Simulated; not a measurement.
# NbN: the cost of one run

Computed with an electronic-structure code (DFT PBEsol, scalar-relativistic, plane waves, PAW, unless a step's input says otherwise).

2 further runs of the same task are left out: 2 set aside as unsound or not needed.

## 1. The system as given

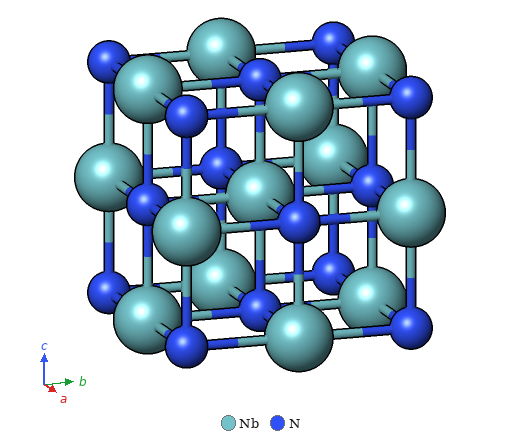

The starting structure, seen slightly off an axis (niobium teal, nitrogen blue). Atoms on the faces are drawn again on the opposite ones. The cell drawn here is the conventional one.

Coordinates:

```cif
data_structure
_symmetry_space_group_name_H-M 'Fm-3m'
_symmetry_Int_Tables_number 225
_cell_length_a 4.3805
_cell_length_b 4.3805
_cell_length_c 4.3805
_cell_angle_alpha 90.000
_cell_angle_beta 90.000
_cell_angle_gamma 90.000
_cell_volume 84.06
loop_
_atom_site_label
_atom_site_type_symbol
_atom_site_symmetry_multiplicity
_atom_site_Wyckoff_symbol
_atom_site_fract_x
_atom_site_fract_y
_atom_site_fract_z
_atom_site_occupancy
Nb1 Nb 4 b 0.50000 0.00000 0.00000 1
N1 N 4 a 0.00000 0.00000 0.00000 1
```

This cell was relaxed beforehand with the same method: volume 10.51 Å³/atom, gap on the mesh none (metal).

## 2. The bulk in the plane's own cell

The same crystal, re-cut so that c stands normal to the (111) plane; its mesh matches that of the cells to come, so errors of the mesh cancel.

input.yaml

```yaml
crystal:
  lattice:
    - [3.0974787953, 0.0, 0.0]
    - [-1.5487393977, 2.6824953245, 0.0]
    - [0.0, 0.0, 7.5872425377]
  atoms:
    - { symbol: "N", position: [0.0, 0.0, 0.0] }
    - { symbol: Nb, position: [1.0, 0.0, 0.5] }
    - { symbol: Nb, position: [0.6666666667, 0.3333333333, 0.1666666667] }
    - { symbol: "N", position: [0.3333333333, 0.6666666667, 0.3333333333] }
    - { symbol: Nb, position: [0.3333333333, 0.6666666667, 0.8333333333] }
    - { symbol: "N", position: [0.6666666667, 0.3333333333, 0.6666666667] }
basis:
  ecutwfc: 420
kpoints:
  mp_grid: { grid: [12, 12, 8] }
hamiltonian:
  xc: pbesol
scf:
  occupations: { method: gaussian, width: 0.1 }
output:
  forces: true
  stress: true
  eigenvalues: true
```

Run with:

```
> dft run input.yaml --threads 2 --pin off --max-ram 5120MiB --backend cpu --events-out ev --progress --plain --runs-dir out
```

What time and memory should one allow on 2 threads of Intel Xeon at 2.50GHz (Skylake/Cascade Lake), shared host?

About 12 s, with a peak of 0.5 GiB.
